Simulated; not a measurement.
Geometry relaxation, with input and output: Al2Ru (part 1 of 2)

Al2Ru (I4/mmm, 3 atoms in the cell), computed with DFT PBEsol, scalar-relativistic, plane waves, PAW, no spin polarisation.

The structure derives from a Materials Project entry. It belongs to a series of runs on one base structure; here: cell and atoms relaxed tightly for response.

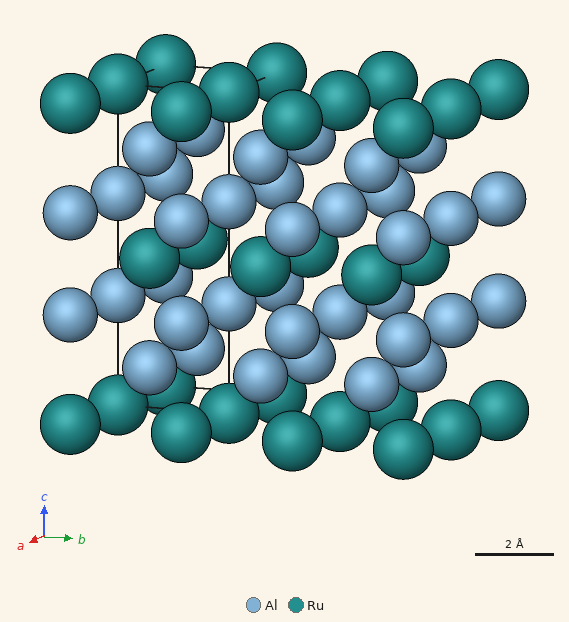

Figure 1. The structure as given in the input (spheres-only view of the cell 2 times as large as that of the calculation, set on its symmetry axes, repeated 2 × 3 × 1, seen slightly off an axis). An atom can appear more than once, as a periodic image.

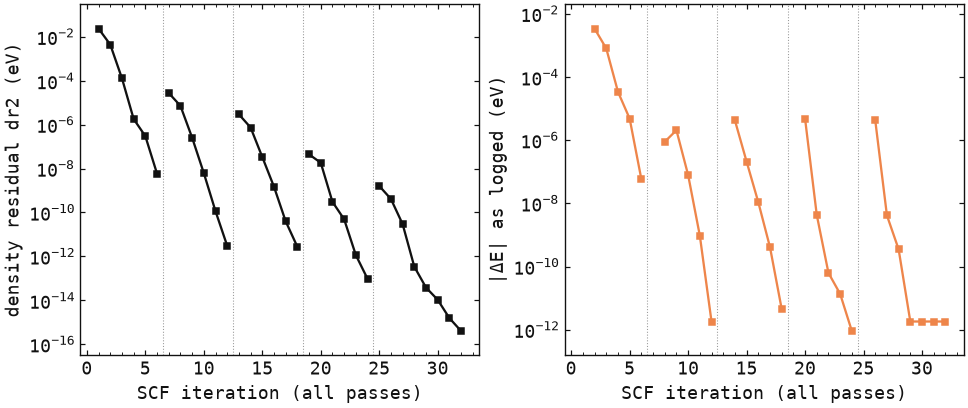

Figure 2. Convergence of the self-consistent field: density residual dr2 and size of the energy change against the SCF iteration. The dotted lines part the SCF passes of the relaxation: geometry steps, rejected trials and re-solves on a re-selected basis. The 5 passes take 6 to 8 iterations each, 32 in all.

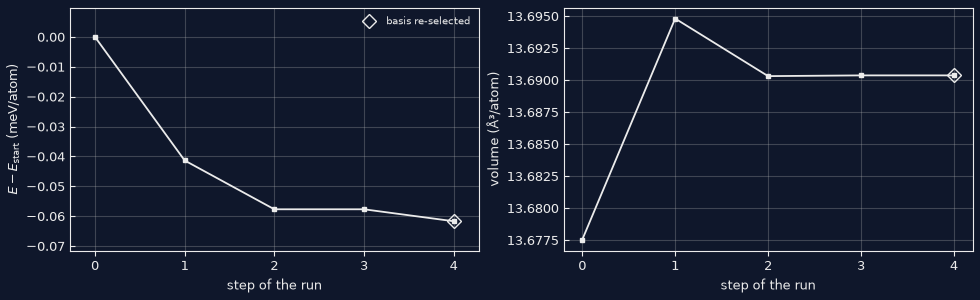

Figure 3. Progress of the relaxation, step by step (the first geometry is step 0 here and step 1 in the log). After 3 geometry steps the energy has fallen by 0.1 meV per atom. The largest force component goes from 0.04 to 0.00046 eV/Å. The pressure goes from 0.12 to 0.00 GPa. The atoms keep their places relative to the cell (all moves are under 0.005 Å). Cell: a = b 3.121 → 3.125 Å (+0.1 %), c 8.423 → 8.413 Å (−0.1 %). Volume +0.1 %. Among the contacts that change: Al1–Al2 2.680 → 2.674 Å. The space group stays I4/mmm (No. 139). A last SCF at the same geometry on a re-selected plane-wave basis shifts the energy by next to nothing (0.0 meV per atom). (Atoms are counted from 1 in the order of the input.)

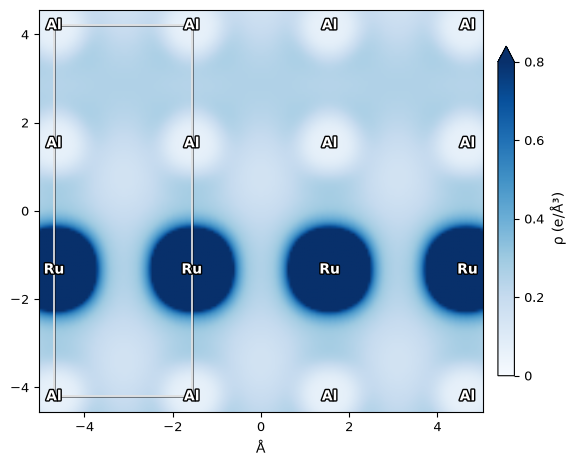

Figure 4. Valence pseudo-density on the (010) plane of the conventional cell. Al–Al (2.67 Å): ρ is about 0.24 e/Å³ halfway. Al–Ru (2.87 Å): ρ is about 0.3 e/Å³ halfway. Away from the nuclei the density in this plane falls to 0.15 e/Å³ at its lowest. In a PAW calculation such maps are meaningful between the atoms, not at the nuclei.

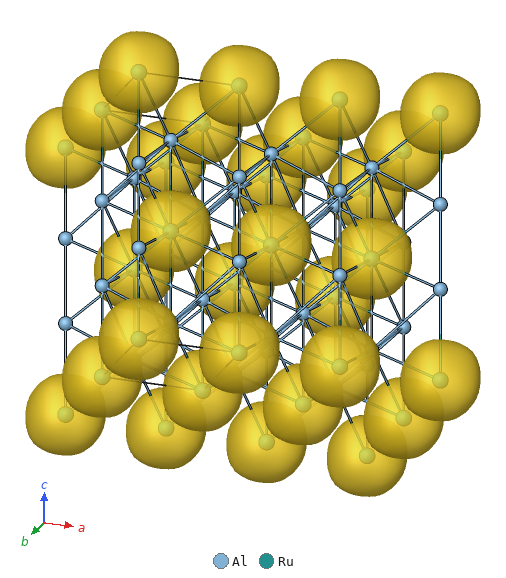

Figure 5. Isosurface of the valence electron density at 0.4 e/Å³ (yellow), seen at an oblique angle. Sticks mark near contacts. The outline is the cell set on symmetry axes. At this value the density breaks into separate islands; it holds about 65 % of the electrons treated as valence (semicore included). It is pinched off along the Al–Ru (2.58 Å), Al–Al (2.67 Å) and Al–Ru (2.87 Å) contacts. On the grid the lowest density along these lines, outside the cores, is 0.28 e/Å³ (Al–Ru, 2.58 Å), 0.24 e/Å³ (Al–Al, 2.67 Å) and 0.27 e/Å³ (Al–Ru, 2.87 Å).

The input that produced these results follows, with the program's output.

**Input file**
```yaml
crystal:
  lattice:
    - [-1.5606788818, 1.5606788818, 4.2115520754]
    - [1.5606788818, -1.5606788818, 4.2115520754]
    - [1.5606788818, 1.5606788818, -4.2115520754]
  atoms:
    - { symbol: Al, position: [0.6590760824, 0.6590760824, 0.0] }
    - { symbol: Al, position: [0.3409239176, 0.3409239176, 0.0] }
    - { symbol: Ru, position: [0.0, 0.0, 0.0] }
basis:
  ecutwfc: 420
kpoints:
  mp_grid: { grid: [20, 20, 20] }
hamiltonian:
  xc: pbesol
scf:
  occupations: { method: fermi_dirac, width: 0.15 }
output:
  forces: true
  stress: true
  eigenvalues: true
  write_density: true
  write_potential: true
  elf: true
  volumetric_format: npy
relax:
  adjacent_minimum: "off"
  f_tol: 0.001
  max_steps: 60
  cell: { stress_tol: 0.01 }
```

Run as:
```bash
dft run input.yaml --threads 2 --pin off --max-ram 6144MiB --backend cpu --events-out ev --progress --plain --runs-dir out
```

**Output**
```
Engine: dft, x86_64-unknown-linux-gnu
Pseudopotentials: kind: paw
Pseudopotential: Al, paw, valence charge 3, recommended cutoff 420 eV (normal), Al.paw
Pseudopotential: Ru, paw, valence charge 16, recommended cutoff 420 eV (normal), Ru.paw
Functional definition: PBEsol
  exchange = pbesol_x
  correlation = pbesol_c
Crystal: 3 atoms, lattice volume = 41.033 Å³
Basis set: ecut = 420 eV, 795 PW (Γ), exchange–correlation on 64×64×64 points (8 copies of the dense FFT grid, shifted against one another)
Bands: 15, of which v1, the nominal top of the filled ones, is band 11 counted from 1 (10 counted from 0)
Symmetry: 16 space group operations
Space group: I4/mmm (ITA 139), of the structure as read, at distance tolerance 3.4e-5 Å
k-points: 641 of 8000
Non-local potential: Al, projectors of the file, l = 0: 2, l = 1: 2, l = 2: 1
Non-local potential: Ru, projectors of the file, l = 0: 3, l = 1: 2, l = 2: 2, l = 3: 1
PAW form: soft (Blöchl's): semilocal exchange-correlation on the pseudo side does not see the compensation charge
PAW frozen core: Al, regenerated for the run's functional, and the local potential with it (the file was generated under x = pbe(κ = 0.804, μ = 0.2195149727645171), c = pbe(β = 0.06672455060314922))
PAW frozen core: Ru, regenerated for the run's functional, and the local potential with it (the file was generated under x = pbe(κ = 0.804, μ = 0.2195149727645171), c = pbe(β = 0.06672455060314922))
PAW one-centre angular grid: Al, 110 points (default); XC on 64 Gauss nodes
PAW one-centre angular grid: Ru, 590 points (default); XC on 64 Gauss nodes
Initial density: superposition of atomic densities (neutral atoms: chi_scale 0, normalization atom), corrected by the library's trained network
Initial wavefunctions: pseudopotential atomic-orbital guess
Functional: x = pbesol(κ = 0.804, μ = 0.12345679012345678), c = pbesol(β = 0.046)
SCF iter   1: F=—  HF=-6867.592529 eV  |F-HF|=—  |Δ(HF+E_count)|=         —  Δρ=6.88e-3  dr2=2.36e-2  ethr=1.77e-3  ⟨swp⟩=5.1  Hψ=51014  notcnv=0
preconditioner: auto → Kerker (q_TF=auto, 2.459 Å⁻¹)  [metal: Δε(μ)=0.050 eV  Ē_g=7.327 eV  σ=0.150 eV  W_gap=0.08  n_scr=10 (ndim 8)  ℏωp=21.7 eV  f_vac=0.000  D(μ)=0.41/eV (n_scr^D=0)]
SCF iter   2: F=—  HF=-6867.589129 eV  |F-HF|=—  |Δ(HF+E_count)|=   3.40e-3  Δρ=2.95e-3  dr2=4.43e-3  ethr=1.07e-4  ⟨swp⟩=1.0  Hψ=14771  notcnv=0
SCF iter   3: F=—  HF=-6867.588327 eV  |F-HF|=—  |Δ(HF+E_count)|=   8.02e-4  Δρ=5.99e-4  dr2=1.29e-4  ethr=2.01e-5  ⟨swp⟩=2.5  Hψ=14726  notcnv=0
SCF iter   4: F=—  HF=-6867.588293 eV  |F-HF|=—  |Δ(HF+E_count)|=   3.41e-5  Δρ=8.72e-5  dr2=1.81e-6  ethr=5.85e-7  ⟨swp⟩=2.5  Hψ=15844  notcnv=0
SCF iter   5: F=—  HF=-6867.588298 eV  |F-HF|=—  |Δ(HF+E_count)|=   4.81e-6  Δρ=2.77e-5  dr2=3.00e-7  ethr=8.25e-9  ⟨swp⟩=2.2  Hψ=15729  notcnv=0
SCF iter   6: F=-6867.588298 eV  HF=-6867.588298 eV  |F-HF|=2.67e-9  |Δ(HF+E_count)|=   5.85e-8  Δρ=4.42e-6  dr2=5.85e-9  ethr=4.55e-10  ⟨swp⟩=7.3  Hψ=54846  notcnv=0
SCF 1 converged in 6 iterations: F = -6867.588298 eV  dr2 = 5.85e-9
  greatest PAW one-centre occupation: 0.999 electrons in one spin orbital (limit 2), on the Ru atom at site 2 (counted from 0), in its partial waves of l = 0
relax step   1: F+E_penalty+E_count = -6867.58829804 eV  Δ(F+E_penalty+E_count) = +0.000e0 eV  max|allowed force component| = 3.953e-2 eV/Å  Δτ_max = 0.0000 Å  P = +0.124 GPa  Ω = 41.033 Å³  (6 SCF iters, dr2 threshold 1.00e-7 eV, accepted)
Crystal: 3 atoms, lattice volume = 41.084 Å³
Initial density: handed on by an earlier stage of this run
Initial wavefunctions: those handed on with the density
iter 1 solved again at ethr=9.10e-8 eV; its pass at ethr=3.10e-3 eV (dr2=2.00e-5 eV) is discarded
SCF iter   1: F=—  HF=-6867.588425 eV  |F-HF|=—  |Δ(HF+E_count)|=         —  Δρ=3.71e-4  dr2=2.77e-5  ethr=9.10e-8  ⟨swp⟩=2.9  Hψ=57319  notcnv=0
preconditioner: auto → Kerker (q_TF=auto, 2.459 Å⁻¹)  [metal: Δε(μ)=0.058 eV  Ē_g=7.329 eV  σ=0.150 eV  W_gap=0.10  n_scr=10 (ndim 8)  ℏωp=21.7 eV  f_vac=0.000  D(μ)=0.49/eV (n_scr^D=0)]
SCF iter   2: F=—  HF=-6867.588424 eV  |F-HF|=—  |Δ(HF+E_count)|=   8.90e-7  Δρ=1.78e-4  dr2=7.20e-6  ethr=9.10e-8  ⟨swp⟩=1.1  Hψ=10247  notcnv=0
iter 3 did not close the SCF: its close was put off for the readings that it lacked (scf_convergence_deferred on its scf_iter line)
SCF iter   3: F=-6867.588422 eV  HF=-6867.588422 eV  |F-HF|=1.04e-7  |Δ(HF+E_count)|=   2.07e-6  Δρ=2.61e-5  dr2=2.56e-7  ethr=3.27e-8  ⟨swp⟩=2.0  Hψ=13577  notcnv=0
iter 4 did not close the SCF: its close was put off for the readings that it lacked (scf_convergence_deferred on its scf_iter line)
SCF iter   4: F=-6867.588422 eV  HF=-6867.588422 eV  |F-HF|=4.12e-9  |Δ(HF+E_count)|=   7.89e-8  Δρ=4.38e-6  dr2=6.23e-9  ethr=1.16e-9  ⟨swp⟩=2.4  Hψ=14392  notcnv=0
iter 5 did not close the SCF: its close was put off for the readings that it lacked (scf_convergence_deferred on its scf_iter line)
SCF iter   5: F=-6867.588422 eV  HF=-6867.588422 eV  |F-HF|=1.27e-11  |Δ(HF+E_count)|=  9.54e-10  Δρ=7.77e-7  dr2=1.15e-10  ethr=2.83e-11  ⟨swp⟩=2.4  Hψ=16395  notcnv=0
SCF iter   6: F=-6867.588422 eV  HF=-6867.588422 eV  |F-HF|=0.00e0  |Δ(HF+E_count)|=  1.82e-12  Δρ=1.16e-7  dr2=3.03e-12  ethr=1.00e-12  ⟨swp⟩=4.0  Hψ=43182  notcnv=0
SCF 2 converged in 6 iterations: F = -6867.588422 eV  dr2 = 3.03e-12
relax step   2: F+E_penalty+E_count = -6867.58842192 eV  Δ(F+E_penalty+E_count) = -1.239e-4 eV  max|allowed force component| = 2.363e-2 eV/Å  Δτ_max = 0.0020 Å  P = -0.029 GPa  Ω = 41.084 Å³  energy of the carried Pulay correction = -1.764e-5 eV  (6 SCF iters, dr2 threshold 2.72e-7 eV, accepted)
Crystal: 3 atoms, lattice volume = 41.071 Å³
iter 1 solved again at ethr=1.13e-8 eV; its pass at ethr=3.10e-3 eV (dr2=2.49e-6 eV) is discarded
```

The PBEsol cell relaxation behind this (3 atoms in its input) needed 2.6 min of wall time on 2 threads of Intel Xeon at 2.5 GHz (Skylake/Cascade Lake), with a peak memory of 0.7 GiB. The host was shared, and the program was a development build.
